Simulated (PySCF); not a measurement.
# H2O2 (hydrogen peroxide) at B3LYP/ANO-RCC-VDZ (sfX2C)

What is the vertical ionisation energy of H2O2 (hydrogen peroxide) at B3LYP/ANO-RCC-VDZ (sfX2C)? 

The results are computed with PySCF 2.14.0.

**What is known from experiment.**

Hydrogen peroxide is a twisted chain in which a single O–O bond joins two hydroxyl groups turned out of a common plane. In the gas the O–O bond is 1.4518 ± 0.0006 Å long and the O–H bond 0.962 ± 0.001 Å, with an H–O–O angle of 100.0 ± 0.1° and a dihedral angle of 113.7 ± 0.2° [2]. These are equilibrium parameters, fitted to the rotational constants of HOOH, HOOD and DOOD after coupled-cluster corrections for vibration [2]. They can be compared directly with a computed minimum, though they are not wholly independent of theory.

The measured rotational constants describe the vibrating molecule. For the ground state of HOOH, A, B and C are 301730.35, 26168.41 and 25158.11 MHz, and for DOOD 165084.51, 23328.73 and 22018.50 MHz, all quoted from earlier work [2]. Vibrational averaging places them below the constants of the static equilibrium structure, so a calculation at the minimum should give larger ones.

The two hydroxyl groups can also tunnel through the trans barrier between mirror-image forms, which splits the ground state. In HOOD, studied by submillimetre and far-infrared spectroscopy in a flowing gas of mixed isotopologues at room temperature, the splitting is 173461.54 ± 0.02 MHz [2], or roughly 6 cm⁻¹. The fit includes interaction between the two sublevels and gives each its own constants: A, B and C are 212836.71, 24848.38 and 23397.99 MHz in the lower, and 212665.34, 24812.97 and 23447.92 MHz in the upper, with fit uncertainties below 0.1 MHz [2]. A static calculation has no such splitting; it appears only when the torsional motion is solved on the potential. It also depends strongly on isotope, and in HOOH is roughly twice as large.

The infrared bands belong to H₂O₂ in ices and are doubtful as frequencies of the free molecule. After electron-irradiated water ice had been warmed to 170 K and most of the water had sublimed, the residue showed the asymmetric bend at 1389 cm⁻¹, the symmetric bend at 1454 cm⁻¹ and their combination at 2848 cm⁻¹ [3]. In the crystalline water ice at 12 K the combination band lay at 2851 ± 2 cm⁻¹ and was about 45 cm⁻¹ wide [3]. Hydrogen bonding stiffens the bends, the asymmetric one most, and so puts them well above their gas-phase positions. H₂¹⁸O₂, formed at 10 K in an ice grown from acetylene, ¹⁸O₂ and hydrogen atoms, absorbed at 832 and 1384 cm⁻¹ in reflection–absorption spectra [1]; the lower band is probably the O–O stretch.

Sources

[1] "Formation of complex molecules in translucent clouds: Acetaldehyde, vinyl alcohol, ketene, and ethanol via nonenergetic processing of C2H2 ice" (2020, arXiv:2002.06971)
[2] "Accidental Interaction in the Torsional Spectrum of Singly Deuterated Hydrogen Peroxide HOOD" (2021, arXiv:2105.09186)
[3] "Formation of Hydrogen, Oxygen, and Hydrogen Peroxide in Electron Irradiated Crystalline Water Ice" (2005, arXiv:astro-ph/0511548)

The runs below aren't set against these values.

**1. The system as given**

H2O2 has 4 atoms, charge 0, and is taken as a singlet. SMILES: `OO`. The shape is that of a PBE0-D4/def2-TZVP optimisation.

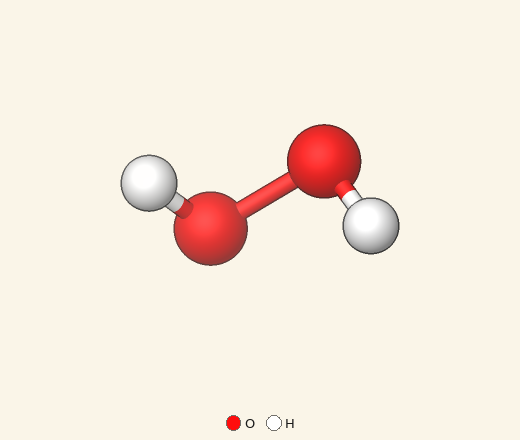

The structure, seen from a chosen angle (oxygen red, hydrogen white).

**2. A single-point energy at B3LYP/ANO-RCC-VDZ (sfX2C)**

Input file job.py:

```python
from pyscf import gto, dft

system = gto.Mole()
system.atom = [
    ('O', (-0.486800, -0.581100, 0.030600)),
    ('O', (0.048300, 0.728400, 0.206900)),
    ('H', (0.186400, -1.117000, 0.467400)),
    ('H', (0.252100, 0.969800, -0.704900)),
]
system.basis = 'ano-rcc-vdz'
system.verbose = 3
system.charge = 0
system.spin = 0
system.max_memory = 1860
system.build()

calc0 = dft.RKS(system)
calc0.xc = 'b3lyp'
calc0 = calc0.x2c()
calc0.conv_tol = 1e-10
calc0.grids.level = 4
calc0.kernel()
if not calc0.converged:
    calc0 = calc0.newton().run(calc0.mo_coeff, calc0.mo_occ)

e_final = calc0.e_tot
print('E = %.10f Eh' % e_final)
```

On the command line:

```console
OMP_NUM_THREADS=1 python job.py
```

Standard output:

```text
converged SCF energy = -151.653979003828
E = -151.6539790038 Eh
```

It took 1.9 s on 1 thread of Intel Xeon 6975P-C (Granite Rapids), shared host; peak memory 0.19 GiB.

**3. The doublet cation at the same level**

Input file run.py:

```python
from pyscf import gto, dft

system = gto.Mole()
system.atom = '''
O     -0.919919    -1.098120     0.057826
O      0.091274     1.376477     0.390984
H      0.352245    -2.110824     0.883258
H      0.476400     1.832656    -1.332068
'''
system.basis = 'ano-rcc-vdz'
system.unit = 'bohr'
system.spin = 1
system.max_memory = 1860
system.charge = 1
system.verbose = 3
system.build()

calc0 = dft.UKS(system)
calc0.xc = 'b3lyp'
calc0 = calc0.sfx2c1e()
calc0.grids.level = 4
calc0.conv_tol = 1e-10
calc0.kernel()
if not calc0.converged:
    calc0 = calc0.newton().run(calc0.mo_coeff, calc0.mo_occ)

etot = calc0.e_tot
print('E = %.10f Eh' % etot)
```

On the command line:

```console
OMP_NUM_THREADS=1 python run.py
```

Standard output:

```text
WARN: HOMO -0.35250991935233 >= LUMO -0.352509919352329

converged SCF energy = -151.22033997643  <S^2> = 0.75362539  2S+1 = 2.0036221
E = -151.2203399764 Eh
```

Wall time 2.8 s (1 thread of Intel Xeon 6975P-C (Granite Rapids), shared host); peak memory 0.2 GiB.

**4. Outcome**

Level: B3LYP/ANO-RCC-VDZ (sfX2C).

| quantity | value |
| --- | --- |
| singlet H2O2: total energy | -151.65398 Eh |
| singlet H2O2: dipole moment | 2.27 D |
| singlet H2O2: HOMO energy | -8.06 eV |
| singlet H2O2: LUMO energy | -0.33 eV |
| singlet H2O2: HOMO–LUMO gap | 7.74 eV |
| doublet cation: total energy | -151.22034 Eh |
| doublet cation: HOMO energy (highest over α and β) | -19.05 eV |
| doublet cation: LUMO energy (lowest over α and β) | -15.59 eV |
| doublet cation: ⟨S²⟩ | 0.754 |
| vertical ionisation energy (to the doublet cation) | 11.800 eV |

In words: The vertical ionisation energy comes to 11.80 eV (272 kcal/mol). The negative HOMO energy of the first species, 8.06 eV, lies 3.74 eV below that difference. Mulliken charges (singlet H2O2) run from -0.29 on O1 to +0.29 on H3; they depend strongly on the basis. Mulliken charges (doublet cation) run from +0.11 on O1 to +0.39 on H3; they depend strongly on the basis.
